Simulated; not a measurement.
Run report: RhTe, single-point calculation

System: RhTe (P6₃/mmc, 4 atoms in the cell).
Method: DFT, PBE, plane waves, PAW, no spin polarisation.

The structure derives from an entry of the Crystallography Open Database.

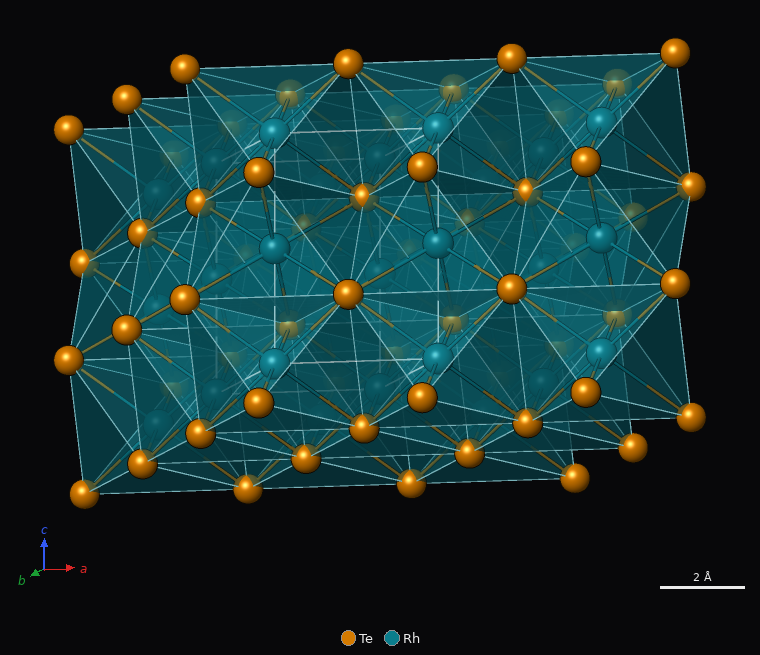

**Figure 1.** The structure (polyhedral view of the cell of the calculation, repeated 2 × 2 × 1, seen at an oblique angle; polyhedra are completed across the faces of the cell). An atom can appear more than once, as a periodic image.

### Input file
```yaml
crystal:
  lattice:
    - [3.989999557559, 0.0, 0.0]
    - [-1.99499977878, 3.455440977935, 0.0]
    - [0.0, 0.0, 5.6600002083]
  atoms:
    - { symbol: Te, position: [0.3333333333333, 0.6666666666667, 0.25] }
    - { symbol: Te, position: [0.6666666666667, 0.3333333333333, 0.75] }
    - { symbol: Rh, position: [0.0, 0.0, 0.0] }
    - { symbol: Rh, position: [0.0, 0.0, 0.5] }
basis:
  ecutwfc: 420
  ecutrho_ratio: 4
kpoints:
  mp_grid: { grid: [8, 8, 4] }
hamiltonian:
  xc: pbe
  pseudopotentials: { kind: paw, source: dft }
scf:
  occupations: { method: gaussian, width: 0.05 }
output:
  forces: true
  stress: true
```

Run on 4 threads of Arm Neoverse V2, 24 GiB of memory available, shared host.

Launched with:
```bash
dft run input.yaml --threads 4 --pin off --max-ram 8192MiB --backend cpu --events-out ev --progress --plain --runs-dir out
```

### Log
```
Warning: basis.ecutwfc = 420 eV is below the records' recommended 640 eV, and the density's cutoff is lower with it unless basis.ecutrho_ratio is high enough to keep the records' density cutoff: compare with a run at a higher cutoff
Warning: basis.ecutrho_ratio = 4 (ecutrho = 1680 eV) is below the records' recommended 2560 eV
Engine: dft, aarch64-unknown-linux-gnu
Pseudopotentials: kind: paw
Pseudopotential: Te, paw, valence charge 16, recommended cutoff 640 eV (normal), Te.paw
Pseudopotential: Rh, paw, valence charge 17, recommended cutoff 540 eV (normal), Rh.paw
Functional definition: PBE
  parameter kappa = 0.804
  parameter beta = 0.06672455060314922
  exchange = pbe_x(kappa = kappa, mu = beta*pi^2/3)
  correlation = pbe_c(beta = beta)
Crystal: 4 atoms, lattice volume = 78.036 Å³
Basis set: ecut = 420 eV, 1543 PW (Γ), exchange–correlation on 54×54×80 points (8 copies of the dense FFT grid, shifted against one another)
Bands: 38, of which v1, the nominal top of the filled ones, is band 33 counted from 1 (32 counted from 0)
Symmetry: 24 space group operations
Space group: P63/mmc (ITA 194), of the structure as read, at distance tolerance 4.3e-5 Å
k-points: 30 of 256
Non-local potential: Te, projectors of the file, l = 0: 2, l = 1: 2, l = 2: 3, l = 3: 2
Non-local potential: Rh, projectors of the file, l = 0: 2, l = 1: 3, l = 2: 2, l = 3: 1
PAW form: soft (Blöchl's): semilocal exchange-correlation on the pseudo side does not see the compensation charge
PAW one-centre angular grid: Te, 590 points (default); XC on 64 Gauss nodes
PAW one-centre angular grid: Rh, 590 points (default); XC on 64 Gauss nodes
Initial density: superposition of atomic densities (chi_scale 0.1, normalization cell, long waves kept (reshape's long-wave potential 0.00 eV rms))
Initial wavefunctions: pseudopotential atomic-orbital guess
Functional: x = pbe(κ = 0.804, μ = 0.2195149727645171), c = pbe(β = 0.06672455060314922)
SCF iter   1: F=—  HF=-26772.082987 eV  |F-HF|=—  |Δ(HF+E_count)|=         —  Δρ=6.19e-2  dr2=2.17e0  ethr=3.10e-3  ⟨swp⟩=6.6  Hψ=4414  notcnv=0
preconditioner: auto → Resta (q_TF=auto, 2.653 Å⁻¹)  ε∞=11.1  [insulator: Δε(μ)=0.091 eV  Ē_g=7.232 eV  σ=0.050 eV  W_gap=0.71  n_scr=22 (ndim 8)  ℏωp=23.0 eV  f_vac=0.000  D(μ)=2.87/eV (n_scr^D=22)  ε∞_Penn≈11.1]
SCF iter   2: F=—  HF=-26771.636785 eV  |F-HF|=—  |Δ(HF+E_count)|=   4.46e-1  Δρ=2.74e-2  dr2=3.61e-1  ethr=3.10e-3  ⟨swp⟩=2.9  Hψ=1867  notcnv=0  defer=21
SCF iter   3: F=—  HF=-26771.580105 eV  |F-HF|=—  |Δ(HF+E_count)|=   5.67e-2  Δρ=6.93e-3  dr2=3.07e-2  ethr=5.46e-4  ⟨swp⟩=3.2  Hψ=2240  notcnv=0  defer=21
SCF iter   4: F=—  HF=-26771.581011 eV  |F-HF|=—  |Δ(HF+E_count)|=   9.06e-4  Δρ=1.68e-3  dr2=2.31e-3  ethr=4.65e-5  ⟨swp⟩=2.4  Hψ=1510  notcnv=0  defer=21
SCF iter   5: F=—  HF=-26771.581330 eV  |F-HF|=—  |Δ(HF+E_count)|=   3.19e-4  Δρ=5.03e-4  dr2=3.04e-4  ethr=3.50e-6  ⟨swp⟩=2.0  Hψ=1594  notcnv=0  defer=21
SCF iter   6: F=—  HF=-26771.581440 eV  |F-HF|=—  |Δ(HF+E_count)|=   1.10e-4  Δρ=1.82e-4  dr2=3.19e-5  ethr=4.60e-7  ⟨swp⟩=2.1  Hψ=1853  notcnv=0  defer=21
SCF iter   7: F=—  HF=-26771.581453 eV  |F-HF|=—  |Δ(HF+E_count)|=   1.36e-5  Δρ=5.22e-5  dr2=2.25e-6  ethr=4.84e-8  ⟨swp⟩=2.1  Hψ=1942  notcnv=0  defer=21
SCF iter   8: F=-26771.581453 eV  HF=-26771.581453 eV  |F-HF|=2.29e-10  |Δ(HF+E_count)|=   6.04e-8  Δρ=5.65e-6  dr2=2.07e-8  ethr=1.52e-10  ⟨swp⟩=4.0  Hψ=5609  notcnv=0
SCF 1 converged in 8 iterations: F = -26771.581453 eV  dr2 = 2.07e-8
  greatest PAW one-centre occupation: 0.990 electrons in one spin orbital (limit 2), on the Rh atom at site 3 (counted from 0), in its partial waves of l = 0
```

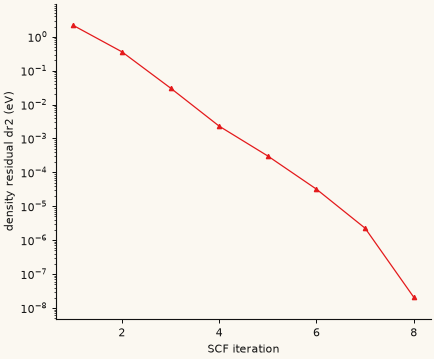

**Figure 2.** Convergence of the self-consistent field: density residual dr2 against the SCF iteration. The residual falls at every step.

```
SCF converged after 8 iterations
Free energy (F): -26771.581453 eV
Harris-Foulkes:  -26771.581453 eV  (|F-HF|=2.29e-10)
Internal energy: -26771.578036 eV  (E = F + TS)
E sigma→0 (E₀):  -26771.579745 eV
Entropy (-TS):   -0.003417 eV (-0.854 meV/atom)
Fermi energy:    17.177440 eV
--- Per-component energies (eV) ---
  E_band       = -630.297488
  E_kinetic    = 2590.119205
  E_local      = -6816.389485  (includes V_loc(G=0)·N_el)
  E_nonlocal   = 14.553826
  E_hartree    = 2539.251838
  E_xc         = -1319.344761
  E_vxc        = -1026.510781  (∫ρ·V_xc dr)
  E_paw        = -15594.109659  (= ΣΔE_a)
  E_vpaw       = -470.573669  (= ΣTr[D̂ρ^β])
  E_aug_tail   = -0.002789  (compensation charges beyond the density's cutoff)
  E_ewald      = -8185.656211
  E_smearing   = -0.003417  (= −TS)
  E_closure    = -0.000000  (closes the sum)
  Σ components = -26771.581453   (vs F -26771.581453, Δ=0.00e0)
--- Forces (eV/Å), atoms counted from 1 ---
  atom   1  Te    -0.00000000    -0.00000000     0.00000000
  atom   2  Te     0.00000000     0.00000000     0.00000000
  atom   3  Rh    -0.00000000     0.00000000     0.00000000
  atom   4  Rh    -0.00000000     0.00000000     0.00000000
  max |Σ_I F_I| component: 5.55e-17 eV/Å
--- Stress (GPa, compression-positive) ---
        5.694443      -0.000000       0.000000
       -0.000000       5.694443       0.000000
        0.000000       0.000000       5.732357
  P = ⅓ Tr σ = 5.7071 GPa (57.071 kbar)
```

### Summary

- outcome: converged
- space group (tolerance 0.01 Å): P6₃/mmc (194)
- electrons treated: 66
- free energy: −26771.5815 eV
- Fermi energy: 17.177 eV
- pressure: 5.71 GPa
- largest force (length of the vector): under 0.001 eV/Å
- wall time: 1.2 s (CPU time 4.2 s)
- peak memory: 0.4 GiB

### Remarks

Settings chosen away from the usual ones: hamiltonian.pseudopotentials = {"kind": "paw", "source": "dft"}. The program warns: the cutoff is below the recommended one.
